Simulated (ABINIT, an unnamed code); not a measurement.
# SnS2 (Berndtite-2T): G0W0 with ABINIT, start to end, part 2 of 3

How does a plane-wave GW calculation on SnS2 (Berndtite-2T) run from the first input to the gap?

ABINIT 10.8.3; PBE and many-body steps on it, plane waves. Known limits of the many-body steps: not at the basis limit; no spin-orbit coupling; coarse k mesh.

So far. Step 2 (Ground state): The gap is indirect, with the least direct gap 0.49 eV higher.

The database entry behind the starting cell differs from later determinations by our own check (c about 0.5 % short), so it need not match the best structure at ambient conditions.

### Step 3. Bands along the symmetry lines

Level of this step: DFT, PBE, plane waves, norm-conserving pseudopotentials (ABINIT).

The cheap functional maps the bands first; the places of the edges decide which points the dearer methods must see.

The input, run.abi:

```
acell 3*1.0 Angstrom
rprim 
  3.639000000016 -0.000000000004 0.000000000000
  -1.819500000005 3.151466444388 0.000000000000
  0.000000000000 0.000000000000 5.868000000000
ntypat 2
znucl 50 16
natom 3
typat 1 2 2
xred 
  0.000000000000 0.000000000000 0.000000000000
  0.333333333333 0.666666666667 0.250000000000
  0.666666666667 0.333333333333 0.750000000000
pp_dirpath "pseudos"
pseudos "Sn.upf, S.upf"
ecut 38
iscf -2
irdden 1
kptopt 0
nkpt 75
kpt 
  0.00000000 0.00000000 0.00000000
  0.06250000 0.00000000 0.00000000
  0.12500000 0.00000000 0.00000000
  0.18750000 0.00000000 0.00000000
  0.25000000 0.00000000 0.00000000
  0.31250000 0.00000000 0.00000000
  0.37500000 0.00000000 0.00000000
  0.43750000 0.00000000 0.00000000
  0.50000000 0.00000000 0.00000000
  0.47916667 0.04166667 0.00000000
  0.45833333 0.08333333 0.00000000
  0.43750000 0.12500000 0.00000000
  0.41666666 0.16666666 0.00000000
  0.39583333 0.20833333 0.00000000
  0.37500000 0.25000000 0.00000000
  0.35416666 0.29166666 0.00000000
  0.33333333 0.33333333 0.00000000
  0.29166666 0.29166666 0.00000000
  0.25000000 0.25000000 0.00000000
  0.20833333 0.20833333 0.00000000
  0.16666666 0.16666666 0.00000000
  0.12500000 0.12500000 0.00000000
  0.08333333 0.08333333 0.00000000
  0.04166667 0.04166667 0.00000000
  0.00000000 0.00000000 0.00000000
  0.00000000 0.00000000 0.06250000
  0.00000000 0.00000000 0.12500000
  0.00000000 0.00000000 0.18750000
  0.00000000 0.00000000 0.25000000
  0.00000000 0.00000000 0.31250000
  0.00000000 0.00000000 0.37500000
  0.00000000 0.00000000 0.43750000
  0.00000000 0.00000000 0.50000000
  0.06250000 0.00000000 0.50000000
  0.12500000 0.00000000 0.50000000
  0.18750000 0.00000000 0.50000000
  0.25000000 0.00000000 0.50000000
  0.31250000 0.00000000 0.50000000
  0.37500000 0.00000000 0.50000000
  0.43750000 0.00000000 0.50000000
  0.50000000 0.00000000 0.50000000
  0.47916667 0.04166667 0.50000000
  0.45833333 0.08333333 0.50000000
  0.43750000 0.12500000 0.50000000
  0.41666666 0.16666666 0.50000000
  0.39583333 0.20833333 0.50000000
  0.37500000 0.25000000 0.50000000
  0.35416666 0.29166666 0.50000000
  0.33333333 0.33333333 0.50000000
  0.29166666 0.29166666 0.50000000
  0.25000000 0.25000000 0.50000000
  0.20833333 0.20833333 0.50000000
  0.16666666 0.16666666 0.50000000
  0.12500000 0.12500000 0.50000000
  0.08333333 0.08333333 0.50000000
  0.04166667 0.04166667 0.50000000
  0.00000000 0.00000000 0.50000000
  0.50000000 0.00000000 0.50000000
  0.50000000 0.00000000 0.43750000
  0.50000000 0.00000000 0.37500000
  0.50000000 0.00000000 0.31250000
  0.50000000 0.00000000 0.25000000
  0.50000000 0.00000000 0.18750000
  0.50000000 0.00000000 0.12500000
  0.50000000 0.00000000 0.06250000
  0.50000000 0.00000000 0.00000000
  0.33333333 0.33333333 0.50000000
  0.33333333 0.33333333 0.43750000
  0.33333333 0.33333333 0.37500000
  0.33333333 0.33333333 0.31250000
  0.33333333 0.33333333 0.25000000
  0.33333333 0.33333333 0.18750000
  0.33333333 0.33333333 0.12500000
  0.33333333 0.33333333 0.06250000
  0.33333333 0.33333333 0.00000000
istwfk *1
nband 24
nbdbuf 2
tolwfr 1e-08
nstep 40
prtwf 0
prtvol 0
indata_prefix "in"
outdata_prefix "out"
tmpdata_prefix "tmp"
```

Launch:

```bash
$ OMP_NUM_THREADS=1 mpirun -n 8 abinit run.abi > log
```

Numbers of over 12 decimals in the logs are rounded to 6 here.

The log of the run:

```text
.Version 10.8.3 of ABINIT. v10.8.2 released Aug 2026.

 Symmetries : space group P-3 m 1 (#164); Bravais hP (primitive hexag.)
[... echo of the input left out ...]
== DATASET  1 ==================================================================
-   mpi_nproc: 8, omp_nthreads: 1 (-1 if OMP is not activated)

--- !DatasetInfo
iteration_state: {dtset: 1, }
dimensions: {natom: 3, nkpt: 75, mband: 24, nsppol: 1, nspinor: 1, nspden: 1, mpw: 5155, }
cutoff_energies: {ecut:  38.0, pawecutdg:  -1.0, }
electrons: {nelect:   3.40000000E+01, charge:   0.00000000E+00, occopt:   1.00000000E+00, tsmear:   1.00000000E-02, }

 Real(R)+Recip(G) space primitive vectors, cartesian coordinates (Bohr,Bohr^-1):
 R(1)=  6.8767134  0.0000000  0.0000000  G(1)=  0.1454183  0.0839573  0.0000000
 R(2)= -3.4383567  5.9554085  0.0000000  G(2)=  0.0000000  0.1679146  0.0000000
 R(3)=  0.0000000  0.0000000 11.0889129  G(3)=  0.0000000  0.0000000  0.0901802
 Unit cell volume ucvol=  4.5413131E+02 bohr^3
 Angles (23,13,12)=  9.00000000E+01  9.00000000E+01  1.20000000E+02 degrees

 getcut: wavevector=  0.0000  0.0000  0.0000  ngfft=  40  40  64
         ecut(hartree)=     38.000   => boxcut(ratio)=   2.07986

--- Pseudopotential description ------------------------------------------------
- Sn Generated using ONCVPSP code by D. R. Hamann
- 50.00000  22.00000  171031                  znucl, zion, pspdat
12 -101130 2 -1 1628                          pspcod,pspxc,lmax,lloc,mmax
     nproj     2     2     2
  pspatm : epsatm=   27.31087254
         --- l  ekb(1:nproj) -->
             0    9.701792   -0.671203
             1    4.046855   -0.266328
             2   -2.346641   -0.600143
 pspatm: atomic psp has been read  and splines computed

- S Generated using ONCVPSP code by D. R. Hamann
- 16.00000   6.00000  220131                  znucl, zion, pspdat
12 -101130 2 -1 1148                          pspcod,pspxc,lmax,lloc,mmax
     nproj     2     2     2
  pspatm : epsatm=    9.04179067
         --- l  ekb(1:nproj) -->
[...]
pspatm: atomic psp has been read  and splines computed

--------------------------------------------------------------------------------

================================================================================
 prteigrs : about to open file out_EIG
 Non-SCF case, kpt    1 (  0.00000  0.00000  0.00000), residuals and eigenvalues=
  6.69E-09  4.34E-09  8.19E-09  3.37E-09  2.78E-09  8.94E-09  5.47E-09  2.42E-09
  4.99E-09  5.17E-09  3.42E-09  2.27E-09  3.75E-09  6.78E-09  6.24E-09  9.98E-09
  5.60E-09  6.39E-09  3.65E-09  4.43E-09  8.54E-09  8.94E-09  4.13E-08  1.04E-06
 -4.5623E+00 -2.9370E+00 -2.9370E+00 -2.9367E+00 -5.9303E-01 -5.9303E-01
 -5.9136E-01 -5.9033E-01 -5.9033E-01 -3.3160E-01 -2.5474E-01 -2.9832E-02
  1.5448E-01  1.5448E-01  1.6447E-01  1.6447E-01  1.7866E-01  2.5094E-01
[...]
Non-SCF case, kpt    2 (  0.06250  0.00000  0.00000), residuals and eigenvalues=
[...]
Non-SCF case, kpt    3 (  0.12500  0.00000  0.00000), residuals and eigenvalues=
[...]
Non-SCF case, kpt   74 (  0.33333  0.33333  0.06250), residuals and eigenvalues=
[...]
Non-SCF case, kpt   75 (  0.33333  0.33333  0.00000), residuals and eigenvalues=
[...]
4.6459E-02  4.6459E-02  5.9217E-02  1.2602E-01  1.2602E-01  2.5344E-01
  4.3554E-01  4.3554E-01  4.6356E-01  4.6775E-01  5.0692E-01  5.0692E-01

--- !ResultsGS
iteration_state: {dtset: 1, }
comment   : Summary of ground state results
lattice_vectors:
- [  6.8767134,  -0.0000000,   0.0000000, ]
- [ -3.4383567,   5.9554085,   0.0000000, ]
- [  0.0000000,   0.0000000,  11.0889129, ]
lattice_lengths: [   6.87671,    6.87671,   11.08891, ]
lattice_angles: [ 90.000,  90.000, 120.000, ] # degrees, (23, 13, 12)
lattice_volume:   4.5413131E+02
convergence: {deltae:  0.000E+00, res2:  0.000E+00, residm:  9.980E-09, diffor:  0.000E+00, }
etotal    :  -2.43608558E+02
entropy   :   0.00000000E+00
fermie    :   1.78658555E-01
cartesian_stress_tensor: null
pressure_GPa: null
xred      :
- [  0.0000E+00,   0.0000E+00,   0.0000E+00, Sn]
- [  3.3333E-01,   6.6667E-01,   2.5000E-01,  S]
- [  6.6667E-01,   3.3333E-01,   7.5000E-01,  S]
cartesian_forces: null
force_length_stats: {min: null, max: null, mean: null, }

 Integrated electronic density in atomic spheres:
 ------------------------------------------------
 Atom  Sphere_radius  Integrated_density
[...]
================================================================================

 ----iterations are completed or convergence reached----

 Mean square residual over all n,k,spin=   51.351E-10; max=  99.800E-10
 reduced coordinates (array xred) for    3 atoms
[...]
0.333333333333      0.666666666667      0.250000000000
       0.666666666667      0.333333333333      0.750000000000

 cartesian coordinates (angstrom) at end:
    1      0.000000     0.000000     0.000000
    2      2e-12     2.100978     1.467000
    3      1.819500     1.050489     4.401000
 length scales=  1.889726125908  1.889726125908  1.889726125908 bohr
              =  1.000000000000  1.000000000000  1.000000000000 angstroms
 prteigrs : about to open file out_EIG
 Eigenvalues (hartree) for nkpt=  75  k points:
 kpt#   1, nband= 24, wtk=  1.00000, kpt=  0.0000  0.0000  0.0000 (reduced coord)
[...]
kpt#   2, nband= 24, wtk=  1.00000, kpt=  0.0625  0.0000  0.0000 (reduced coord)
[...]
kpt#   3, nband= 24, wtk=  1.00000, kpt=  0.1250  0.0000  0.0000 (reduced coord)
[...]
kpt#  74, nband= 24, wtk=  1.00000, kpt=  0.3333  0.3333  0.0625 (reduced coord)
[...]
kpt#  75, nband= 24, wtk=  1.00000, kpt=  0.3333  0.3333  0.0000 (reduced coord)
[...]
-0.58937   -0.23905   -0.23905   -0.08691    0.04646    0.04646    0.05922    0.12602
   0.12602    0.25344    0.43554    0.43554    0.46356    0.46775    0.50692    0.50692

== END DATASET(S) ==============================================================
================================================================================

 -outvars: echo values of variables after computation  --------
            nband          24
             nkpt          75
          spgroup         164
 [... the other variables as echoed above ...]

 Calculation completed.
```

Numbers from this step:

| Item | Value |
| --- | --- |
| gap | 1.418 eV |
| k of the valence top | 0.0417, 0.0417, 0 |
| k of the conduction bottom | 0.5, 0, 0.3125 |
| least direct gap | 1.946 eV |

The gap is 1.418 eV, −0.043 eV from the run before at this level.

Electronic bands along the path, in eV, zero at the top of the highest filled band:

```csv
point,band 14,band 15,band 16,band 17,band 18,band 19,band 20,band 21
Γ,-0.67,-0.39,-0.39,-0.01,1.96,3.65,5.43,5.43
M,-2.78,-2.59,-1.06,-0.32,1.71,4.47,5.91,6.11
K,-3.61,-3.26,-1.44,-1.44,2.03,6.98,6.98,7.74
Γ,-0.67,-0.39,-0.39,-0.01,1.96,3.65,5.43,5.43
A,-0.75,-0.75,-0.25,-0.25,3.12,3.73,5.16,5.16
L,-2.43,-1.84,-0.76,-0.67,1.49,4.69,5.53,6.35
H,-4.13,-3.64,-0.37,-0.37,3.07,5.36,5.36,7.09
A,-0.75,-0.75,-0.25,-0.25,3.12,3.73,5.16,5.16
jump to L,-2.43,-1.84,-0.76,-0.67,1.49,4.69,5.53,6.35
M,-2.78,-2.59,-1.06,-0.32,1.71,4.47,5.91,6.11
jump to H,-4.13,-3.64,-0.37,-0.37,3.07,5.36,5.36,7.09
K,-3.61,-3.26,-1.44,-1.44,2.03,6.98,6.98,7.74
```

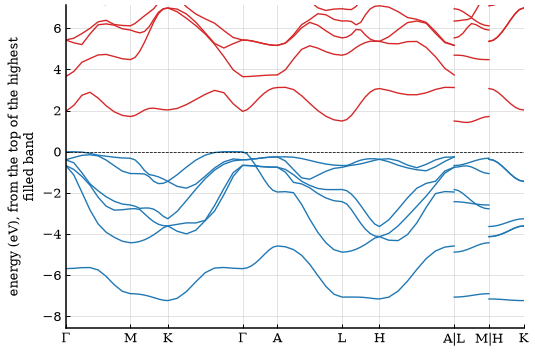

Electronic bands along the path; lines of filled and empty bands in two colours.

### Step 4. Empty states on the mesh, 3×3×4 mesh, 457 bands

The sums over transitions need many empty states on a uniform mesh; this step solves for them.

The input, run.abi:

```
acell 3*1.0 Angstrom
rprim 
  3.639000000016 -0.000000000004 0.000000000000
  -1.819500000005 3.151466444388 0.000000000000
  0.000000000000 0.000000000000 5.868000000000
ntypat 2
znucl 50 16
natom 3
typat 1 2 2
xred 
  0.000000000000 0.000000000000 0.000000000000
  0.333333333333 0.666666666667 0.250000000000
  0.666666666667 0.333333333333 0.750000000000
pp_dirpath "pseudos"
pseudos "Sn.upf, S.upf"
ecut 38
ngkpt 3 3 4
nshiftk 1
shiftk 0 0 0
kptopt 1
chksymbreak 0
irdden 1
istwfk *1
nband 457
prtvol 0
optdriver 6
gwr_task "HDIAGO"
paral_kgb 0
occopt 1
indata_prefix "in"
outdata_prefix "out"
tmpdata_prefix "tmp"
```

The log of the run:

```text
[banner, memory and clock lines left out]
.Version 10.8.3 of ABINIT. v10.8.2 released Aug 2026.

 Symmetries : space group P-3 m 1 (#164); Bravais hP (primitive hexag.)
[... echo of the input left out ...]
== DATASET  1 ==================================================================
-   mpi_nproc: 8, omp_nthreads: 1 (-1 if OMP is not activated)

--- !DatasetInfo
iteration_state: {dtset: 1, }
dimensions: {natom: 3, nkpt: 10, mband: 457, nsppol: 1, nspinor: 1, nspden: 1, mpw: 5155, }
cutoff_energies: {ecut:  38.0, pawecutdg:  -1.0, }
electrons: {nelect:   3.40000000E+01, charge:   0.00000000E+00, occopt:   1.00000000E+00, tsmear:   1.00000000E-02, }

.Using double precision arithmetic; gwpc =  8

- Reading GS density from: in_DEN

--- Pseudopotential description ------------------------------------------------
- Sn Generated using ONCVPSP code by D. R. Hamann
- 50.00000  22.00000  171031                  znucl, zion, pspdat
12 -101130 2 -1 1628                          pspcod,pspxc,lmax,lloc,mmax
     nproj     2     2     2
  pspatm : epsatm=   27.31087254
         --- l  ekb(1:nproj) -->
             0    9.701792   -0.671203
             1    4.046855   -0.266328
             2   -2.346641   -0.600143
 pspatm: atomic psp has been read  and splines computed

- S Generated using ONCVPSP code by D. R. Hamann
- 16.00000   6.00000  220131                  znucl, zion, pspdat
12 -101130 2 -1 1148                          pspcod,pspxc,lmax,lloc,mmax
     nproj     2     2     2
  pspatm : epsatm=    9.04179067
         --- l  ekb(1:nproj) -->
             0    6.774234    0.542270
             1    3.022426    0.737017
             2   -5.033160   -1.531047
 pspatm: atomic psp has been read  and splines computed

   1.54341143E+03                                ecore*ucvol(ha*bohr**3)

 Total charge density [el/Bohr^3]
)     Maximum=    3.3225E+00  at reduced coord.    0.9500    0.9000    0.9844
)     Minimum=    1.3347E-03  at reduced coord.    0.0000    0.0000    0.5000
   Integrated=    3.4000E+01

 === KS gaps after direct diagonalization ===
 Indirect band gap semiconductor
 Fundamental gap:     1.733 (eV)
   VBM:     4.862 (eV) at k: [ 0.0000E+00,  0.0000E+00,  0.0000E+00]
   CBM:     6.594 (eV) at k: [-3.3333E-01,  0.0000E+00,  2.5000E-01]
 Direct gap:         1.967 (eV) at k: [ 0.0000E+00,  0.0000E+00,  0.0000E+00]

== END DATASET(S) ==============================================================

 -outvars: echo values of variables after computation  --------
           etotal      0.0000000000E+00
            nband         457
             nkpt          10
          spgroup         164
 [... the other variables as echoed above ...]

 Calculation completed.
```

Numbers from this step:

| Property | Result |
| --- | --- |
| gap | 1.733 eV |
| k of the valence top | 0, 0, 0 |
| k of the conduction bottom | -0.3333, 0, 0.25 |
| least direct gap | 1.967 eV |
| k points computed | 10 |
| lowest point of the top converged band, above the valence top | 188.3102 eV |

On this mesh the gap is 1.733 eV. The earlier step found 1.461 eV, so this mesh misses an edge.

### Step 5. Screening, 3×3×4 mesh, 449 bands, screening to 272.1 eV

The RPA dielectric matrix is built and inverted for each q.

This step: RPA screening on PBE, plane waves, norm-conserving pseudopotentials.

run.abi: that of step 4 with these lines changed.

```diff
@@ -21,10 +21,11 @@
 chksymbreak 0
-irdden 1
 istwfk *1
-nband 457
-prtvol 0
-optdriver 6
-gwr_task "HDIAGO"
-paral_kgb 0
 occopt 1
+irdwfk 1
+optdriver 3
+nband 449
+ecuteps 10
+inclvkb 2
+awtr 1
+symchi 1
 indata_prefix "in"
```

The log of the run:

```text
.Version 10.8.3 of ABINIT. v10.8.2 released Aug 2026.

 Symmetries : space group P-3 m 1 (#164); Bravais hP (primitive hexag.)
[... echo of the input left out ...]
== DATASET  1 ==================================================================
-   mpi_nproc: 8, omp_nthreads: 1 (-1 if OMP is not activated)

--- !DatasetInfo
iteration_state: {dtset: 1, }
dimensions: {natom: 3, nkpt: 10, mband: 449, nsppol: 1, nspinor: 1, nspden: 1, mpw: 5155, }
cutoff_energies: {ecut:  38.0, pawecutdg:  -1.0, }
electrons: {nelect:   3.40000000E+01, charge:   0.00000000E+00, occopt:   1.00000000E+00, tsmear:   1.00000000E-02, }

 SCREENING: Calculation of the susceptibility and dielectric matrices

 Based on a program developped by R.W. Godby, V. Olevano, G. Onida, and L. Reining.
 Incorporated in ABINIT by V. Olevano, G.-M. Rignanese, and M. Torrent.
.Using double precision arithmetic ; gwpc =  8

[... cell and pseudopotentials left out ...]
--------------------------------------------------------------------------------

 ==== K-mesh for the wavefunctions ====
 Number of points in the irreducible wedge :    10
[... list of points left out ...]
 Together with 12 symmetry operations and time-reversal symmetry
 yields    36 points in the full Brillouin Zone.

 ==== Q-mesh for the screening function ====
 Number of points in the irreducible wedge :    10
[... list of points left out ...]
 Together with 12 symmetry operations and time-reversal symmetry
 yields    36 points in the full Brillouin Zone.

 setmesh: FFT mesh size selected  =    25x   25x   48
          total number of points  =        30000

 vcoul_init : cutoff-mode = AUXILIARY_FUNCTION
 q-points for optical limit:   1
     1)      0.000010    0.000020    0.000030

- screening: taking advantage of time-reversal symmetry
- Maximum band index for partially occupied states nbvw = 17
- Remaining bands to be divided among processors   nbcw = 432
- Number of bands treated by each node ~54

 Number of electrons calculated from density =   34.0000; Expected =   34.0000
 average of density, n =  0.074868
 r_s =    1.4719
 omega_plasma =   26.3939 [eV]

 calculating chi0 at frequencies [eV] :
  1    0.000000E+00    0.000000E+00
  2    0.000000E+00    2.639395E+01

--------------------------------------------------------------------------------
  q-point number  1        q = ( 0.000000, 0.000000, 0.000000) [r.l.u.]
--------------------------------------------------------------------------------
[... chi0 elements left out ...]
 For q-point:  0.000010 0.000020 0.000030
  dielectric constant =  10.8521
  dielectric constant without local fields =  12.6302

  Average fulfillment of the sum rule on Im[epsilon] for q-point    1 :     90.57  [%]
[... wings left out ...]
  q-point number  2        q = ( 0.333333, 0.000000, 0.000000) [r.l.u.]
--------------------------------------------------------------------------------
[... chi0 elements left out ...]
  Average fulfillment of the sum rule on Im[epsilon] for q-point    2 :     92.40  [%]

 [... 8 further q-points ...]
```

Numbers from this step:

```yaml
eps_infinity_with_local_fields_on_this_mesh_along_the_program_s_q_direction: 10.85
the_same_without_local_fields: 12.63
plasma_frequency: 26.39 eV
plane_waves_in_the_screening_matrix: 687
```

Local fields lower ε∞ by 14 %. On a Γ-centred mesh this coarse the value itself is usually too large, while a short band sum pulls it down.

(Continued in part 3 of 3.)

[Paths, hosts, dates, memory and timing lines, banners, echoed tables and standing remarks are left out of the program output.]

[Logs are printed without paths, hosts, clocks, repeated set-up lines and the standing remarks that a program may print on its own settings, such as how far it seeks lower states.]

[Runs of the session that timed out or met a known fault of the program may be left out.]

[Hosts, paths, dates, database ids (printed as entryN), source tags and the programs' standing remarks are cut or masked in the printed files.]

[G0W0 gaps are taken among the corrected bands and points alone; a level outside them can change the order at an edge.]

[Where the unnamed code stands beside ABINIT at settings called matched, ABINIT's density can come from a denser mesh and the files from another edition; pairs whose starting gaps differed by over 0.03 eV were left out, so agreement reads better than it is.]
